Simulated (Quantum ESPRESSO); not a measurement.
# BN (F-43m): phonons against volume

Aim: how the vibrations of BN shift with volume, and the expansion that follows. The starting cell is a computed one from a database.

Calculated with Quantum ESPRESSO 7.5; DFT PBE, scalar-relativistic, plane waves, GBRV ultrasoft pseudopotentials.

The experiments to compare with:

For BN, zinc blende (micron-sized single crystals selected from powder), “Equation of state of cubic boron nitride at high pressures and temperatures” (2007, arxiv:cond-mat/0702656) gives, by single-crystal x-ray diffraction: lattice constant a (a at ambient conditions) 3.6152 ± 0.0002 Å at 295 K; Raman mode (TO mode at zone centre) 1053.93 ± 0.1 cm⁻¹ at 300 K.

## Step 1: The starting structure

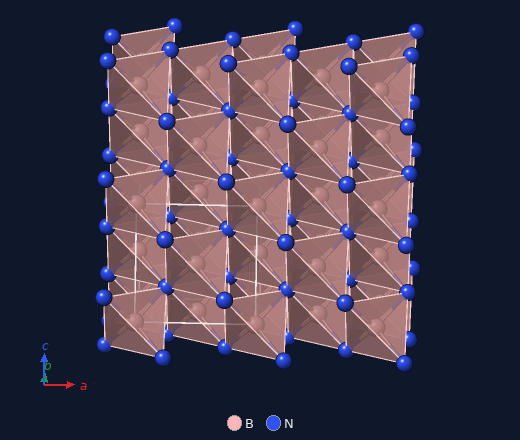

The cell as given, slightly off an axis (boron pink, nitrogen blue). 2×1×2 cells are drawn. This picture shows the conventional cell, with its axes. Some periodic images of atoms are drawn too.

## Step 2: Probe on a coarse mesh

A cheap single point shows whether the cell is a metal or an insulator and how far it is from rest; that sets the k-mesh and the occupations of what follows.

The input, probe.in:

```
&CONTROL
  calculation = 'scf'
  prefix      = 'x'
  outdir      = './tmp'
  pseudo_dir  = './pseudo'
  tprnfor     = .true.
  tstress     = .true.
  verbosity   = 'high'
/
&SYSTEM
  ibrav       = 0
  nat         = 2
  ntyp        = 2
  ecutwfc     = 45.0
  ecutrho     = 270.0
  occupations = 'smearing'
  smearing    = 'gaussian'
  degauss     = 0.01
/
&ELECTRONS
  conv_thr         = 1.0d-07
  mixing_beta      = 0.7
  electron_maxstep = 100
/
ATOMIC_SPECIES
 B      10.8100  B.upf
 N      14.0070  N.upf
CELL_PARAMETERS angstrom
     0.000000000    1.813001000    1.813001000
     1.813001000    0.000000000    1.813001000
     1.813001000    1.813001000    0.000000000
ATOMIC_POSITIONS crystal
 B      0.000000000   0.000000000   0.000000000
 N      0.750000000   0.750000000   0.750000000
K_POINTS automatic
 8 8 8 0 0 0
```

Launch:

```
OMP_NUM_THREADS=1 mpirun -n 8 pw.x -nk 8 -in probe.in > probe.out
```

The log of the run:

```text
Program PWSCF v.7.5

     This program is part of the open-source Quantum ESPRESSO suite
     for quantum simulation of materials; please cite
         "P. Giannozzi et al., J. Phys.:Condens. Matter 21 395502 (2009);
         "P. Giannozzi et al., J. Phys.:Condens. Matter 29 465901 (2017);
         "P. Giannozzi et al., J. Chem. Phys. 152 154105 (2020);
     in publications or presentations arising from this work. More details at

     Message from routine setup:
     using ibrav=0 with symmetry is DISCOURAGED, use correct ibrav instead

     G-vector sticks info
     --------------------
     sticks:   dense  smooth     PW     G-vecs:    dense   smooth      PW
     Sum         433     295     97                 5985     3287     645

     Using Slab Decomposition

     bravais-lattice index     =            0
     lattice parameter (alat)  =       4.8452  a.u.
     unit-cell volume          =      80.4305 (a.u.)^3
     number of atoms/cell      =            2
     number of atomic types    =            2
     number of electrons       =         8.00
     number of Kohn-Sham states=            8
     kinetic-energy cutoff     =      45.0000  Ry
     charge density cutoff     =     270.0000  Ry
     scf convergence threshold =      1.0E-07
     mixing beta               =       0.7000
     number of iterations used =            8  plain     mixing
     Exchange-correlation= SLA  PW   PBE  PBE
                           (   1   4   3   4   0   0   0)

     celldm(1)=   4.845202  celldm(2)=   0.000000  celldm(3)=   0.000000
     celldm(4)=   0.000000  celldm(5)=   0.000000  celldm(6)=   0.000000

     crystal axes: (cart. coord. in units of alat)
               a(1) = (   0.000000   0.707107   0.707107 )
               a(2) = (   0.707107   0.000000   0.707107 )
               a(3) = (   0.707107   0.707107   0.000000 )

     reciprocal axes: (cart. coord. in units 2 pi/alat)
               b(1) = ( -0.707107  0.707107  0.707107 )
               b(2) = (  0.707107 -0.707107  0.707107 )
               b(3) = (  0.707107  0.707107 -0.707107 )

     PseudoPot. # 1 for B  read from file:
     ./pseudo/B.upf
     Pseudo is Ultrasoft + core correction, Zval =  3.0
     Using radial grid of  781 points,  4 beta functions with:
                l(1) =   0
                l(2) =   0
                l(3) =   1
                l(4) =   1
     Q(r) pseudized with  8 coefficients,  rinner =    1.100   1.100   1.100

     PseudoPot. # 2 for N  read from file:
     ./pseudo/N.upf
     Pseudo is Ultrasoft + core correction, Zval =  5.0
     Using radial grid of  729 points,  4 beta functions with:
                l(1) =   0
                l(2) =   0
                l(3) =   1
                l(4) =   1
     Q(r) pseudized with  8 coefficients,  rinner =    0.900   0.900   0.900

     atomic species   valence    mass     pseudopotential
     B                 3.00    10.81000     B ( 1.00)
     N                 5.00    14.00700     N ( 1.00)

     24 Sym. Ops. (no inversion) found

                                    s                        frac. trans.

      isym =  1     identity

 cryst.   s( 1) = (     1          0          0      )
                  (     0          1          0      )
                  (     0          0          1      )

 cart.    s( 1) = (  1.0000000 -0.0000000  0.0000000 )
                  ( -0.0000000  1.0000000  0.0000000 )
                  ( -0.0000000  0.0000000  1.0000000 )

      isym =  2     180 deg rotation - cart. axis [0,0,1]

 cryst.   s( 2) = (     0          1         -1      )
                  (     1          0         -1      )
                  (     0          0         -1      )

 cart.    s( 2) = ( -1.0000000  0.0000000  0.0000000 )
                  (  0.0000000 -1.0000000  0.0000000 )
                  (  0.0000000 -0.0000000  1.0000000 )

      isym =  3     180 deg rotation - cart. axis [0,1,0]

 cryst.   s( 3) = (     0         -1          1      )
                  (     0         -1          0      )
                  (     1         -1          0      )

 cart.    s( 3) = ( -1.0000000 -0.0000000 -0.0000000 )
                  (  0.0000000  1.0000000 -0.0000000 )
                  (  0.0000000  0.0000000 -1.0000000 )

      isym =  4     180 deg rotation - cart. axis [1,0,0]

 cryst.   s( 4) = (    -1          0          0      )
                  (    -1          0          1      )
                  (    -1          1          0      )

 cart.    s( 4) = (  1.0000000  0.0000000 -0.0000000 )
                  ( -0.0000000 -1.0000000 -0.0000000 )
                  ( -0.0000000 -0.0000000 -1.0000000 )

      isym =  5     120 deg rotation - cart. axis [-1,-1,-1]

 cryst.   s( 5) = (     0          0          1      )
[...]
cart.    s( 5) = (  0.0000000  1.0000000 -0.0000000 )
[...]
isym =  6     120 deg rotation - cart. axis [-1,1,1]

 cryst.   s( 6) = (     1         -1          0      )
[...]
cart.    s( 6) = ( -0.0000000 -1.0000000 -0.0000000 )
[...]
isym =  7     120 deg rotation - cart. axis [1,1,-1]

 cryst.   s( 7) = (    -1          1          0      )
[...]
cart.    s( 7) = ( -0.0000000  1.0000000  0.0000000 )
[...]
isym =  8     120 deg rotation - cart. axis [1,-1,1]

 cryst.   s( 8) = (     0          0         -1      )
[...]
cart.    s( 8) = (  0.0000000 -1.0000000  0.0000000 )
[...]
isym =  9     120 deg rotation - cart. axis [1,1,1]

 cryst.   s( 9) = (     0          1          0      )
[...]
cart.    s( 9) = ( -0.0000000  0.0000000  1.0000000 )
[...]
isym = 10     120 deg rotation - cart. axis [-1,1,-1]

 cryst.   s(10) = (    -1          0          1      )
[...]
cart.    s(10) = (  0.0000000 -0.0000000  1.0000000 )
[...]
isym = 11     120 deg rotation - cart. axis [1,-1,-1]

 cryst.   s(11) = (     1          0         -1      )
[...]
cart.    s(11) = (  0.0000000  0.0000000 -1.0000000 )
[...]
isym = 12     120 deg rotation - cart. axis [-1,-1,1]

 cryst.   s(12) = (     0         -1          0      )
[...]
cart.    s(12) = ( -0.0000000 -0.0000000 -1.0000000 )
[...]
isym = 13     inv. 180 deg rotation - cart. axis [1,1,0]

 cryst.   s(13) = (     1          0         -1      )
[...]
cart.    s(13) = (  0.0000000 -1.0000000  0.0000000 )
[...]
k = 0.3536 0.1768-0.1768 (   419 PWs)   bands (ev):

    -6.2870   3.4172   8.5236   8.7584  19.9912  22.4920  23.0797  24.8696

     occupation numbers
     1.0000   1.0000   1.0000   1.0000   0.0000   0.0000   0.0000   0.0000

          k =-0.2652-0.4419 0.4419 (   411 PWs)   bands (ev):

[...]
occupation numbers
[...]
k =-0.1768-0.3536 0.3536 (   406 PWs)   bands (ev):

[...]
occupation numbers
[...]
k =-0.0884-0.2652 0.2652 (   407 PWs)   bands (ev):

[...]
occupation numbers
[...]
k = 0.0000-0.1768 0.1768 (   399 PWs)   bands (ev):

[...]
occupation numbers
[...]
k = 0.3536 0.0000 0.0000 (   415 PWs)   bands (ev):

[...]
occupation numbers
[...]
k = 0.4419 0.0884-0.0884 (   416 PWs)   bands (ev):

[...]
occupation numbers
[...]
k =-0.1768-0.5303 0.5303 (   412 PWs)   bands (ev):

[...]
occupation numbers
[...]
k =-0.0884-0.4419 0.4419 (   408 PWs)   bands (ev):

[...]
occupation numbers
[...]
k = 0.0000-0.3536 0.3536 (   413 PWs)   bands (ev):

[...]
k = 0.5303-0.0000 0.0000 (   416 PWs)   bands (ev):

[...]
k =-0.0884-0.6187 0.6187 (   415 PWs)   bands (ev):

[...]
k = 0.0000-0.5303 0.5303 (   409 PWs)   bands (ev):

[...]
k =-0.7071 0.0000 0.0000 (   412 PWs)   bands (ev):

[...]
k = 0.3536 0.1768 0.0000 (   410 PWs)   bands (ev):

[...]
occupation numbers
[...]
k =-0.2652-0.4419 0.6187 (   411 PWs)   bands (ev):

[...]
occupation numbers
[...]
k =-0.1768-0.3536 0.5303 (   414 PWs)   bands (ev):

[...]
occupation numbers
[...]
k =-0.1768-0.5303 0.7071 (   410 PWs)   bands (ev):

[...]
occupation numbers
[...]
k =-0.0884-0.4419 0.6187 (   409 PWs)   bands (ev):

    -3.6497   2.6575   4.4913   6.1822  19.3191  23.8665  25.0537  27.5792

     occupation numbers
     1.0000   1.0000   1.0000   1.0000   0.0000   0.0000   0.0000   0.0000

          k = 0.0000-0.3536 0.5303 (   407 PWs)   bands (ev):

    -3.9634   2.7965   4.2366   6.9387  20.3527  23.1140  25.5432  27.3929

     occupation numbers
     1.0000   1.0000   1.0000   1.0000   0.0000   0.0000   0.0000   0.0000

          k =-0.7071 0.1768-0.0000 (   412 PWs)   bands (ev):

    -3.4216   2.5774   5.2987   5.3571  17.5245  21.8585  27.1511  28.3229

     occupation numbers
     1.0000   1.0000   1.0000   1.0000   0.0000   0.0000   0.0000   0.0000

          k =-0.7071 0.3536 0.0000 (   412 PWs)   bands (ev):

    -3.2627   3.4750   4.1174   4.5718  20.5859  24.2371  25.4671  25.5529

     occupation numbers
     1.0000   1.0000   1.0000   1.0000   0.0000   0.0000   0.0000   0.0000

     the Fermi energy is    14.9384 ev

!    total energy              =     -26.71029504 Ry
     estimated scf accuracy    <          3.1E-09 Ry
     smearing contrib. (-TS)   =      -0.00000000 Ry
     internal energy E=F+TS    =     -26.71029504 Ry

     The total energy is F=E-TS. E is the sum of the following terms:
     one-electron contribution =       4.46515498 Ry
     hartree contribution      =       3.62550782 Ry
     xc contribution           =      -8.54009504 Ry
     ewald contribution        =     -26.26086280 Ry

     convergence has been achieved in   6 iterations

     Forces acting on atoms (cartesian axes, Ry/au):

     atom    1 type  1   force =     0.00000000    0.00000000    0.00000000
     atom    2 type  2   force =     0.00000000    0.00000000    0.00000000
     The non-local contrib.  to forces
     atom    1 type  1   force =     0.00000000    0.00000000    0.00000000
     atom    2 type  2   force =    -0.00000000    0.00000000   -0.00000000
     The ionic contribution  to forces
     atom    1 type  1   force =    -0.00000000   -0.00000000   -0.00000000
     atom    2 type  2   force =    -0.00000000   -0.00000000   -0.00000000
     The local contribution  to forces
     atom    1 type  1   force =     0.00000000    0.00000000    0.00000000
     atom    2 type  2   force =     0.00000000    0.00000000    0.00000000
     The core correction contribution to forces
     atom    1 type  1   force =     0.00000000   -0.00000000    0.00000000
     atom    2 type  2   force =    -0.00000000    0.00000000   -0.00000000
     The Hubbard contrib.    to forces
     atom    1 type  1   force =     0.00000000    0.00000000    0.00000000
     atom    2 type  2   force =     0.00000000    0.00000000    0.00000000
     The SCF correction term to forces
     atom    1 type  1   force =     0.00000000    0.00000000   -0.00000000
     atom    2 type  2   force =    -0.00000000    0.00000000   -0.00000000

     Total force =     0.000000     Total SCF correction =     0.000000

     Computing stress (Cartesian axis) and pressure

          total   stress  (Ry/bohr**3)                   (kbar)     P=       -5.04
  -0.00003427   0.00000000   0.00000000           -5.04        0.00        0.00
   0.00000000  -0.00003427   0.00000000            0.00       -5.04        0.00
   0.00000000   0.00000000  -0.00003427            0.00        0.00       -5.04

     kinetic stress (kbar)  18376.19      0.00     -0.00
                                0.00  18376.19      0.00
                               -0.00      0.00  18376.19

     local   stress (kbar)  -3746.83      0.00      0.00
                                0.00  -3746.83      0.00
                                0.00      0.00  -3746.83

     nonloc. stress (kbar)   3688.69      0.00     -0.00
                                0.00   3688.69     -0.00
                                0.00     -0.00   3688.69

     hartree stress (kbar)   2210.32     -0.00      0.00
                               -0.00   2210.32     -0.00
                                0.00     -0.00   2210.32

     exc-cor stress (kbar)  -2532.10     -0.00      0.00
                               -0.00  -2532.10     -0.00
                                0.00     -0.00  -2532.10

     corecor stress (kbar)  -1991.18     -0.00      0.00
                               -0.00  -1991.18      0.00
                                0.00      0.00  -1991.18

     ewald   stress (kbar) -16010.12      0.00      0.00
                                0.00 -16010.12      0.00
                                0.00      0.00 -16010.12

     hubbard stress (kbar)      0.00      0.00      0.00
                                0.00      0.00      0.00
                                0.00      0.00      0.00

     DFT-D   stress (kbar)      0.00      0.00      0.00
[...]
XDM     stress (kbar)      0.00      0.00      0.00
[...]
dft-nl  stress (kbar)      0.00      0.00      0.00
                                0.00      0.00      0.00
                                0.00      0.00      0.00

     TS-vdW  stress (kbar)      0.00      0.00      0.00
                                0.00      0.00      0.00
                                0.00      0.00      0.00

     MDB     stress (kbar)      0.00      0.00      0.00
                                0.00      0.00      0.00
                                0.00      0.00      0.00

     3D-RISM stress (kbar)      0.00      0.00      0.00
                                0.00      0.00      0.00
                                0.00      0.00      0.00

     Writing all to output data dir ./tmp/x.save/ :
     XML data file, charge density, pseudopotentials, collected wavefunctions

   JOB DONE.
```

Run time: 1.4 s. Hardware: 8 MPI ranks of Arm Neoverse N1, shared host.

A gap read on the k-mesh alone can miss the band edges.

This step gave:

- volume per atom: 5.959 Å³
- pressure: -0.504 GPa
- gap on the k-mesh: 4.465 eV

The start is under -0.50 GPa at this level and looks like an insulator or semiconductor on this mesh.

(Part 1 of 8 ends here.)

[Logs are printed without paths, hosts, clocks, repeated set-up lines and the standing remarks that a program may print on its own settings, such as how far it seeks lower states.]

[Hosts, paths, dates, database ids (printed as entryN), source tags and the programs' standing remarks are cut or masked in the printed files.]

[A step with changed settings may run another functional than the one named; its input shows which.]

[Pressures of single members of a volume series are the stress at the run's cutoff; with an incomplete basis they can lie off −dE/dV of the same runs, and they are not shown converged.]
